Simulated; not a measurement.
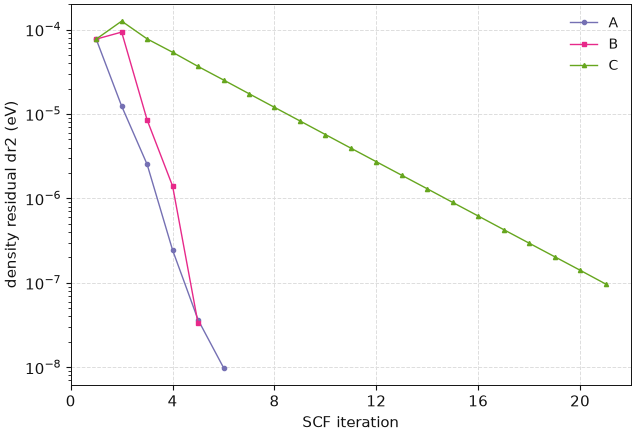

Convergence of one system under several settings.
MgO (Fm-3m, 2 atoms in the cell); DFT, PBE, PAW, plane waves, scalar-relativistic; cutoff 420 eV, 9×9×9 k-mesh, Gaussian smearing of 0.03 eV.
All start from atomic densities corrected by a trained network.

A: default SCF settings
B: Anderson, beta 0.5, history 4, no preconditioner
C: linear mixing, beta 1.0, Kerker

Question: How did each run end?

Answer: Run B converged in 5 iterations. Run A converged in 6 iterations. Run C converged in 21 iterations.

The converged runs agree in energy within 1 meV per atom.

Timing: 3 timed runs behind this (inputs of 2 atoms) took 2.4 to 4 s of wall time each, on 2 threads of Intel Xeon at 2.5 GHz (Skylake/Cascade Lake). The hosts were shared, so the times are rough. The program was a development build.
